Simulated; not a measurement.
# BaTiO3: band edges up the ladder, part 3 of 3

Aim: the band edges of BaTiO3 at several levels of theory, all at one geometry, and what each level costs.

DFT PBE+U, scalar-relativistic, plane waves, PAW. Steps at another level of theory say so in their titles or inputs.

### Step 4. Band edges over the whole zone

Input file input.yaml:

```yaml
crystal:
  lattice:
    - [4.028869691, 0.0, 0.0]
    - [0.0, 4.028869691, 0.0]
    - [0.0, 0.0, 4.028869691]
  atoms:
    - { symbol: Ba, position: [0.5, 0.5, 0.5] }
    - { symbol: Ti, position: [0.0, 0.0, 0.0] }
    - { symbol: O, position: [0.5, 0.0, 0.0] }
    - { symbol: O, position: [0.0, 0.5, 0.0] }
    - { symbol: O, position: [0.0, 0.0, 0.5] }
basis:
  ecutwfc: 420
kpoints:
  mp_grid: { grid: [8, 8, 8] }
  band_path: { path: [VBM, CBM], npoints: 2 }
hamiltonian:
  xc: pbe
  hubbard: { sites: [{ species: Ti, l: d, u_eff: 4.0 }] }
scf:
  occupations: { method: gaussian, width: 0.02 }
output:
  forces: true
  stress: true
  eigenvalues: true
```

Launch:

```sh
$ dft run input.yaml --threads 2 --pin off --max-ram 5120MiB --backend cpu --events-out ev --progress --plain --runs-dir out
```

Log, shortened:

```text
Warning: RAYON_NUM_THREADS=2 ignored (pool sized by the plan → 2); use --threads N
Ba: projections on atomic orbitals take those of the free atom [Kr 4d10] 5s2 5p6 6s2, of charge +0.00 (hamiltonian.pseudopotentials.projection_atoms); the dataset's partial waves leave at most 9.7e-6 of an orbital's norm unspanned inside its sphere
[...]
  atom   3  O      0.00000000    -0.00000000    -0.00000000
  atom   4  O      0.00000000     0.00000000     0.00000000
  atom   5  O      0.00000000     0.00000000     0.00000000
[...]
--- Stress (GPa, compression-positive) ---
        0.003957       0.000000      -0.000000
        0.000000       0.003957       0.000000
        0.000000       0.000000       0.003957
  P = ⅓ Tr σ = 0.0040 GPa (0.040 kbar)
--- Band table (eV; the first three rows and the last of 35) ---
[... band rows left out ...]
[...]
Occupation matrices written to <dir>
```

Wall time 5.5 s (2 threads of Intel Xeon Platinum 8488C (Sapphire Rapids), shared host); peak memory 0.48 GiB.

### Step 5. Levels with PBE+U

input.yaml, as its differences from that of step 4:

```diff
@@ -15,3 +15,5 @@
   mp_grid: { grid: [8, 8, 8] }
-  band_path: { path: [VBM, CBM], npoints: 2 }
+  band_path:
+    path: [[0.0, 0.0, 0.0], [0.0, 0.5, 0.0], [0.5, 0.5, 0.0], [0.5, 0.5, 0.5]]
+    npoints: 1
 hamiltonian:
@@ -21,2 +23,3 @@
   occupations: { method: gaussian, width: 0.02 }
+  n_extra_bands: 5
 output:
```

Launch:

```sh
$ dft run input.yaml --threads 2 --pin off --max-ram 5120MiB --backend cpu --events-out ev --progress --plain --runs-dir out
```

Log, shortened:

```text
Warning: RAYON_NUM_THREADS=2 ignored (pool sized by the plan → 2); use --threads N
Ba: projections on atomic orbitals take those of the free atom [Kr 4d10] 5s2 5p6 6s2, of charge +0.00 (hamiltonian.pseudopotentials.projection_atoms); the dataset's partial waves leave at most 9.7e-6 of an orbital's norm unspanned inside its sphere
[...]
  atom   3  O      0.00000000    -0.00000000    -0.00000000
  atom   4  O      0.00000000     0.00000000     0.00000000
  atom   5  O      0.00000000     0.00000000     0.00000000
[...]
--- Stress (GPa, compression-positive) ---
        0.003957       0.000000      -0.000000
        0.000000       0.003957       0.000000
        0.000000       0.000000       0.003957
  P = ⅓ Tr σ = 0.0040 GPa (0.040 kbar)
--- Band table (eV; the first three rows and the last of 35) ---
[... band rows left out ...]
[...]
Occupation matrices written to <dir>
```

Run time: 2.8 s. Hardware: 2 threads of Intel Xeon Platinum 8488C (Sapphire Rapids), shared host; peak memory 0.47 GiB.

Levels at named points, in eV from the top of the last band filled by count:

| point | band 18 | band 19 | band 20 | band 21 | band 22 | band 23 |
| --- | --- | --- | --- | --- | --- | --- |
| Γ | -0.17 | -0.17 | -0.17 | 2.21 | 2.21 | 2.21 |
| X | -1.66 | -0.75 | -0.75 | 2.32 | 3.59 | 3.65 |
| M | -0.87 | -0.87 | -0.05 | 3.66 | 3.66 | 3.97 |
| R | 0.00 | 0.00 | 0.00 | 4.19 | 4.19 | 4.19 |

### Step 6. The run at r2SCAN

input.yaml, as its differences from that of step 5:

```diff
@@ -12,3 +12,3 @@
 basis:
-  ecutwfc: 420
+  ecutwfc: 500
 kpoints:
@@ -19,4 +19,3 @@
 hamiltonian:
-  xc: pbe
-  hubbard: { sites: [{ species: Ti, l: d, u_eff: 4.0 }] }
+  xc: r2scan
 scf:
```

Launch:

```sh
$ dft run input.yaml --threads 2 --pin off --max-ram 5120MiB --backend cpu --events-out ev --progress --plain --runs-dir out
```

Log, shortened:

```text
Warning: RAYON_NUM_THREADS=2 ignored (pool sized by the plan → 2); use --threads N
scf.n_extra_bands = 5 over 20 filled bands (N_el = 40.0): the run solves 25 bands
[...]
Pseudopotentials: kind: paw
Pseudopotential: Ba, paw, valence charge 10, recommended cutoff 500 eV (meta_gga), Ba.paw
Pseudopotential: Ti, paw, valence charge 12, recommended cutoff 500 eV (meta_gga), Ti.paw
Pseudopotential: O, paw, valence charge 6, recommended cutoff 500 eV (meta_gga), O.paw
[...]
  atom   2  Ti     0.00000000    -0.00000000    -0.00000000
  atom   3  O      0.00000000    -0.00000000     0.00000000
  atom   4  O      0.00000000    -0.00000000     0.00000000
  atom   5  O      0.00000000     0.00000000     0.00000000
[...]
--- Stress (GPa, compression-positive) ---
       -4.443569       0.000000      -0.000000
       -0.000000      -4.443569       0.000000
        0.000000      -0.000000      -4.443569
  P = ⅓ Tr σ = -4.4436 GPa (-44.436 kbar)
--- Band table (eV; the first three rows and the last of 35) ---
[... band rows left out ...]
[...]
```

Wall time 3.4 s (2 threads of Intel Xeon Platinum 8488C (Sapphire Rapids), shared host); peak memory 0.57 GiB.

Levels at named points, in eV from the top of the last band filled by count:

| point | band 18 | band 19 | band 20 | band 21 | band 22 | band 23 |
| --- | --- | --- | --- | --- | --- | --- |
| Γ | -0.13 | -0.13 | -0.13 | 2.11 | 2.11 | 2.11 |
| X | -1.79 | -0.70 | -0.70 | 2.22 | 3.74 | 3.74 |
| M | -0.86 | -0.86 | -0.05 | 3.76 | 3.76 | 4.19 |
| R | 0.00 | 0.00 | 0.00 | 4.41 | 4.41 | 4.41 |

### Step 7. The ladder

| level | k mesh | gap (eV) | least direct gap (eV) | top at | bottom at | CPU time (s) |
| --- | --- | --- | --- | --- | --- | --- |
| PBE+U | 8×8×8 | 2.21 | 2.38 | R | Γ | 5.3 |
| r2SCAN | 8×8×8 | 2.11 | 2.24 | R | Γ | 6.3 |

Gaps are by band count over the mesh and the named points; a gap of 0 means that the bands overlap or touch.

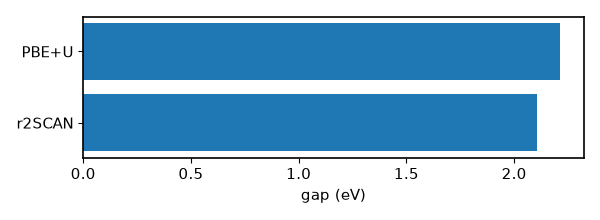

The gap at each level.

### Step 8. What came out

What follows sums up all 3 parts. Changes of volume or cell count from the first structure of part 1.

```
            quantity                                                                      value
        relaxed cell  a = 4.029 Å, b = 4.029 Å, c = 4.029 Å, α = 90.00°, β = 90.00°, γ = 90.00°
space group (0.01 Å)                                                            Pm-3m (No. 221)
              volume                                                              13.08 Å³/atom
          gap, PBE+U                                                          2.21 eV, indirect
         gap, r2SCAN                                                          2.11 eV, indirect
```

In words: The cell grew by 1.7 % in volume on relaxing. The gap runs from 2.11 eV (r2SCAN) to 2.21 eV (PBE+U).
